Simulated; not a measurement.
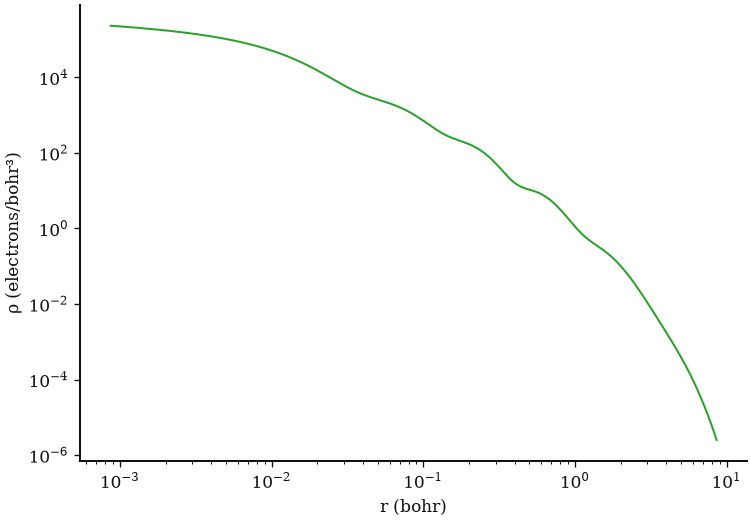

Ce⁺ (Z = 58, 57 electrons); electrons: [Xe] 4f1 5d2 (4f5/2: 1, 5d3/2: 2). Computed with the in-house radial solver: Dirac Kohn-Sham, PBE, spin-unpolarised, spherical densities, point nucleus.

The plot shows the electron density ρ(r) on a logarithmic scale.

> Read the plot.

The density falls from 230000 electrons/bohr³ at the inner end (r = 0.00087 bohr) to 0.001 at r = 4.36 bohr, a common measure of the size of an atom or ion. The highest occupied orbital, 5d3/2 (⟨r⟩ = 2.82 bohr, −7.26 eV), is also the most diffuse and sets the fall-off far out: over the last part drawn ln ρ falls by 1.4 per bohr, against 2√(−2ε) = 1.5 for the pure exponential. The steps in the slope mark the shells; the radial density has its minima at 0.033, 0.14 and 0.43 bohr.

Time and hardware: the run behind this took 0.22 s on one thread of Arm Neoverse N1. The host was shared with other jobs, which can slow a run.
